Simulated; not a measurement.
# C3H8CdO: single points with varied inputs

How do the results and run time of C3H8CdO respond when the settings are drawn wide?

Computed with an electronic-structure code, Gaussian basis. Level: the settings change from run to run.

## 1. The relaxed structure

The geometry comes from an earlier relaxation with PBE0-D4 in a triple-zeta def2 set; it is a stationary point, not always the lowest conformer. Cd takes a core potential in def2 sets; no spin-orbit term is included.

SMILES `C[CH](C)[Cd][OH]`, 13 atoms, charge 0, spin multiplicity 1.

Atoms are counted from 1 here; the program's logs count them from 0.

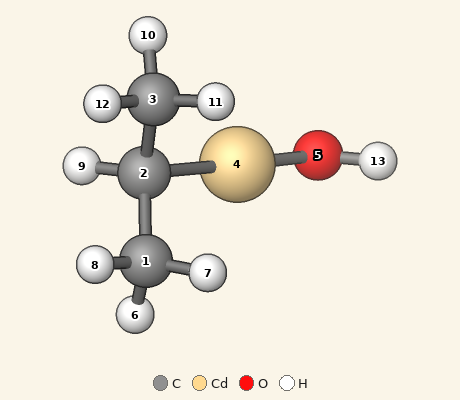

The geometry (carbon grey, cadmium orange, oxygen red, hydrogen white); atoms are numbered from 1 in the order of the file.

## 2. LC-wPBE/def2-TZVPP

Set apart from the defaults: unrestricted orbitals.

Input file in.yaml:

```yaml
crystal:
  periodic: [false, false, false]
  atoms:
    - {symbol: C, position_ang: [-0.685212, -1.303241, 0.601883]}
    - {symbol: C, position_ang: [-0.288489, 0.161083, 0.476435]}
    - {symbol: C, position_ang: [1.080204, 0.420460, 1.090242]}
    - {symbol: Cd, position_ang: [-0.400951, 0.843010, -1.524599]}
    - {symbol: O, position_ang: [-0.596773, 1.566081, -3.357697]}
    - {symbol: H, position_ang: [-1.693007, -1.498600, 0.227514]}
    - {symbol: H, position_ang: [0.000789, -1.960546, 0.059489]}
    - {symbol: H, position_ang: [-0.660018, -1.618328, 1.653901]}
    - {symbol: H, position_ang: [-1.028603, 0.768298, 1.008595]}
    - {symbol: H, position_ang: [1.355367, 1.477752, 1.070774]}
    - {symbol: H, position_ang: [1.870461, -0.135015, 0.576651]}
    - {symbol: H, position_ang: [1.096976, 0.097119, 2.139923]}
    - {symbol: H, position_ang: [-0.030144, 1.147127, -4.008410]}
basis:
  gaussian: {orbitals: def2-TZVPP}
magnetization: {spin_polarized: true, initial_magnetization: 0}
hamiltonian: {xc: {name: LC-wPBE}}
```

On the command line:

```bash
$ dft run in.yaml --threads 4 --pin off --events-out ev --progress --plain --max-ram 11315MiB
```

Standard output:

```text
Functional definition: LC-wPBE
  name "LC-wPBE"
  cite "Vydrov & Scuseria, J. Chem. Phys. 125, 234109 (2006) doi:10.1063/1.2409292"
  cite "Heyd & Scuseria, J. Chem. Phys. 120, 7274 (2004) doi:10.1063/1.1668634"
  cite "Ernzerhof & Perdew, J. Chem. Phys. 109, 3313 (1998) doi:10.1063/1.476928"
  cite "Perdew, Burke & Ernzerhof, Phys. Rev. Lett. 77, 3865 (1996) doi:10.1103/PhysRevLett.77.3865"
  parent pbe
  parameter omega = 0.4/bohr
  exchange = pbe_x_sr(omega) + exact_x_lr(omega)
  correlation = pbe_c
1545 factors; their error is unknown
454 factors; integrals over basis functions are off by at most 2.5e-5 eV
mean field evaluation 1: about -9843.9251 eV, gradient 5.0e1 eV
mean field evaluation 2: about -9841.4829 eV, gradient 5.9e1 eV
mean field evaluation 4: about -9853.3482 eV, gradient 2.5e0 eV
mean field evaluation 8: about -9853.3808 eV, gradient 4.6e-2 eV
mean field evaluation 16: about -9853.3486 eV, gradient 2.5e-4 eV
mean field -9853.34864457 eV, -362.1038838483 hartree, gradient 5.3e-5 eV, S^2 0.000000; 0 other end points of the search recorded, 0 dependent functions left out
reference -9853.34864458 eV, -362.1038838486 hartree; 27, 27 occupied and 265, 265 virtual orbitals, 1545 factors
Total energy: -9853.34864458 eV, -362.1038838486 hartree
```

It took 4.9 s on 4 threads of Arm Neoverse V2, shared host.

⟨S²⟩ 0.000.

## 3. HSE06/def2-TZVPP

This run has atoms shaken by 0.03 Å.

Input file in.yaml:

```yaml
crystal:
  periodic: [false, false, false]
  atoms:
    - {symbol: C, position_ang: [-0.656466, -1.273024, 0.565375]}
    - {symbol: C, position_ang: [-0.270447, 0.256707, 0.451563]}
    - {symbol: C, position_ang: [1.047253, 0.432096, 1.116517]}
    - {symbol: Cd, position_ang: [-0.409342, 0.837452, -1.562421]}
    - {symbol: O, position_ang: [-0.567893, 1.596686, -3.388938]}
    - {symbol: H, position_ang: [-1.688597, -1.488690, 0.227633]}
    - {symbol: H, position_ang: [-0.037301, -1.986008, 0.052611]}
    - {symbol: H, position_ang: [-0.688887, -1.624373, 1.649006]}
    - {symbol: H, position_ang: [-1.013422, 0.820333, 0.982749]}
    - {symbol: H, position_ang: [1.390926, 1.461702, 1.114383]}
    - {symbol: H, position_ang: [1.899880, -0.098347, 0.598489]}
    - {symbol: H, position_ang: [1.107116, 0.111828, 2.183220]}
    - {symbol: H, position_ang: [-0.044334, 1.159142, -4.010121]}
basis:
  gaussian: {orbitals: def2-TZVPP}
hamiltonian: {xc: {name: HSE06}}
output: {forces: true}
```

The command is unchanged.

Standard output (excerpt; [...] marks lines left out):

```text
Functional definition: HSE06
  name "HSE06"
  cite "Heyd, Scuseria & Ernzerhof, J. Chem. Phys. 118, 8207 (2003) doi:10.1063/1.1564060"
  cite "Krukau, Vydrov, Izmaylov & Scuseria, J. Chem. Phys. 125, 224106 (2006) doi:10.1063/1.2404663"
  cite "Heyd & Scuseria, J. Chem. Phys. 120, 7274 (2004) doi:10.1063/1.1668634"
  cite "Ernzerhof & Perdew, J. Chem. Phys. 109, 3313 (1998) doi:10.1063/1.476928"
  cite "Perdew, Burke & Ernzerhof, Phys. Rev. Lett. 77, 3865 (1996) doi:10.1103/PhysRevLett.77.3865"
  parent pbe
[...]
  # The whole range is PBE's own exchange, as in plane waves. The composition of these papers is wPBEh.
[...]
1572 factors; their error is unknown
124 factors; integrals over basis functions are off by at most 4.4e-7 eV
[...]
Atom 3 at    -0.409342     0.837452    -1.562421 Å, force     0.150878     0.381488    -0.170175 eV/Å
Atom 4 at    -0.567893     1.596686    -3.388938 Å, force    -1.192357     0.820427     1.570856 eV/Å
Atom 5 at    -1.688597    -1.488690     0.227633 Å, force     0.332454     0.290246    -0.086620 eV/Å
Atom 6 at    -0.037301    -1.986008     0.052611 Å, force     0.679305    -0.009173    -0.409547 eV/Å
Atom 7 at    -0.688887    -1.624373     1.649006 Å, force     0.305000     0.588365    -0.995529 eV/Å
Atom 8 at    -1.013422     0.820333     0.982749 Å, force    -0.539708     0.322958     0.267375 eV/Å
Atom 9 at     1.390926     1.461702     1.114383 Å, force    -0.068480     0.430175     0.061439 eV/Å
Atom 10 at     1.899880    -0.098347     0.598489 Å, force    -0.937227     0.194236     0.411394 eV/Å
Atom 11 at     1.107116     0.111828     2.183220 Å, force    -0.412476    -0.024370    -0.568685 eV/Å
Atom 12 at    -0.044334     1.159142    -4.010121 Å, force     1.174386    -0.981414    -1.467606 eV/Å
Dipole moment:     0.166159    -0.331673     0.301345 e Å
```

Run time: 5.5 s. Hardware: 4 threads of Arm Neoverse V2, shared host; peak memory 0.95 GiB.

Largest force 2.607 eV/Å, dipole 2.30 D.

## 4. PBE-QIDH/def2-SVPD

This run has multiplicity 3.

Input file in.yaml:

```yaml
crystal:
  periodic: [false, false, false]
  atoms:
    - {symbol: C, position_ang: [-0.685212, -1.303241, 0.601883]}
    - {symbol: C, position_ang: [-0.288489, 0.161083, 0.476435]}
    - {symbol: C, position_ang: [1.080204, 0.420460, 1.090242]}
    - {symbol: Cd, position_ang: [-0.400951, 0.843010, -1.524599]}
    - {symbol: O, position_ang: [-0.596773, 1.566081, -3.357697]}
    - {symbol: H, position_ang: [-1.693007, -1.498600, 0.227514]}
    - {symbol: H, position_ang: [0.000789, -1.960546, 0.059489]}
    - {symbol: H, position_ang: [-0.660018, -1.618328, 1.653901]}
    - {symbol: H, position_ang: [-1.028603, 0.768298, 1.008595]}
    - {symbol: H, position_ang: [1.355367, 1.477752, 1.070774]}
    - {symbol: H, position_ang: [1.870461, -0.135015, 0.576651]}
    - {symbol: H, position_ang: [1.096976, 0.097119, 2.139923]}
    - {symbol: H, position_ang: [-0.030144, 1.147127, -4.008410]}
basis:
  gaussian: {orbitals: def2-SVPD}
magnetization: {spin_polarized: true, initial_magnetization: 2}
hamiltonian: {xc: {name: PBE-QIDH}}
output: {forces: true}
```

Launched as before.

Standard output (excerpt; [...] marks lines left out):

```text
Functional definition: PBE-QIDH
  name "PBE-QIDH"
  cite "Brémond, Sancho-García, Pérez-Jiménez & Adamo, J. Chem. Phys. 141, 031101 (2014) doi:10.1063/1.4890314"
  cite "Perdew, Burke & Ernzerhof, Phys. Rev. Lett. 77, 3865 (1996) doi:10.1103/PhysRevLett.77.3865"
[...]
1793 factors; integrals over basis functions are off by at most 1.1e-3 eV
[...]
mean field -9821.12239130 eV, -360.9195908844 hartree, gradient 8.9e-6 eV, S^2 2.013825; 6 other end points of the search recorded, 0 dependent functions left out
4 core orbitals not correlated: weight in the atoms' cores, before any rotation towards them, 1.000 or more for the frozen orbitals, at most 0.000 for the correlated occupied ones
reference -9821.12240946 eV, -360.9195915517 hartree; 24, 22 occupied and 153, 155 virtual orbitals, 1793 factors
second order -31.95978385 eV of doubles, -0.00000000 eV of singles
[...]
Atom 3 at    -0.400951     0.843010    -1.524599 Å, force     0.519128     0.029652    -2.047065 eV/Å
Atom 4 at    -0.596773     1.566081    -3.357697 Å, force    -0.632958     1.119574    -1.601230 eV/Å
Atom 5 at    -1.693007    -1.498600     0.227514 Å, force    -0.135508    -0.001145    -0.039852 eV/Å
Atom 6 at     0.000789    -1.960546     0.059489 Å, force     0.133148    -0.047759    -0.082620 eV/Å
Atom 7 at    -0.660018    -1.618328     1.653901 Å, force     0.041865     0.235923     0.088845 eV/Å
Atom 8 at    -1.028603     0.768298     1.008595 Å, force    -0.435114     0.649012    -0.718375 eV/Å
Atom 9 at     1.355367     1.477752     1.070774 Å, force     0.010284     0.141150     0.001422 eV/Å
Atom 10 at     1.870461    -0.135015     0.576651 Å, force     0.070489    -0.109402    -0.099491 eV/Å
Atom 11 at     1.096976     0.097119     2.139923 Å, force    -0.249455    -0.049368     0.007948 eV/Å
Atom 12 at    -0.030144     1.147127    -4.008410 Å, force     0.173554    -0.175898    -0.029457 eV/Å
Dipole moment:     0.086462    -0.450543     1.276059 e Å
```

It took 38 s on 4 threads of Arm Neoverse V2, shared host; peak memory 1.1 GiB.

Largest force 7.324 eV/Å, dipole 6.51 D, ⟨S²⟩ 2.014.

## 5. PBE/def2-SVPD

Options: charge +1, multiplicity 2, atoms shaken by 0.08 Å, D4 dispersion, the search for lower states set to off.

Input file in.yaml:

```yaml
crystal:
  periodic: [false, false, false]
  atoms:
    - {symbol: C, position_ang: [-0.641244, -1.310103, 0.701410]}
    - {symbol: C, position_ang: [-0.304052, 0.378682, 0.541062]}
    - {symbol: C, position_ang: [1.093246, 0.485987, 1.012101]}
    - {symbol: Cd, position_ang: [-0.383732, 0.882545, -1.431578]}
    - {symbol: O, position_ang: [-0.642789, 1.617355, -3.334072]}
    - {symbol: H, position_ang: [-1.764731, -1.474356, 0.195506]}
    - {symbol: H, position_ang: [-0.143216, -1.980461, 0.075052]}
    - {symbol: H, position_ang: [-0.671455, -1.687298, 1.449262]}
    - {symbol: H, position_ang: [-1.054374, 0.734819, 1.136137]}
    - {symbol: H, position_ang: [1.202347, 1.596664, 1.044703]}
    - {symbol: H, position_ang: [1.767127, -0.054814, 0.426506]}
    - {symbol: H, position_ang: [0.971765, 0.037855, 2.159991]}
    - {symbol: H, position_ang: [0.132135, 1.147236, -3.954800]}
basis:
  gaussian: {orbitals: def2-SVPD}
total_charge: 1
magnetization: {spin_polarized: true, initial_magnetization: 1}
hamiltonian: {xc: {name: PBE}, dispersion: d4}
scf: {lower_state_search: off}
```

Launched as before.

Standard output (excerpt; [...] marks lines left out):

```text
Functional definition: PBE
  name "PBE"
  cite "Perdew, Burke & Ernzerhof, Phys. Rev. Lett. 77, 3865 (1996) doi:10.1103/PhysRevLett.77.3865"
  parent pbe
[...]
1516 factors; their error is unknown
[...]
mean field -9829.37681765 eV, -361.2229354578 hartree, gradient 2.4e-6 eV, S^2 0.755387; 0 other end points of the search recorded, 0 dependent functions left out
reference -9829.37687379 eV, -361.2229375208 hartree; 27, 26 occupied and 154, 155 virtual orbitals, 1516 factors
Total energy: -9829.60111974 eV, -361.2311784075 hartree
Checks for a lower state left out: stability, starts, cluster_reference, orbital_swaps, neighbouring_geometries, increment
```

Run time: 3.1 s. Hardware: 4 threads of Arm Neoverse V2, shared host.

⟨S²⟩ 0.755.

[end of part 1 of 2]
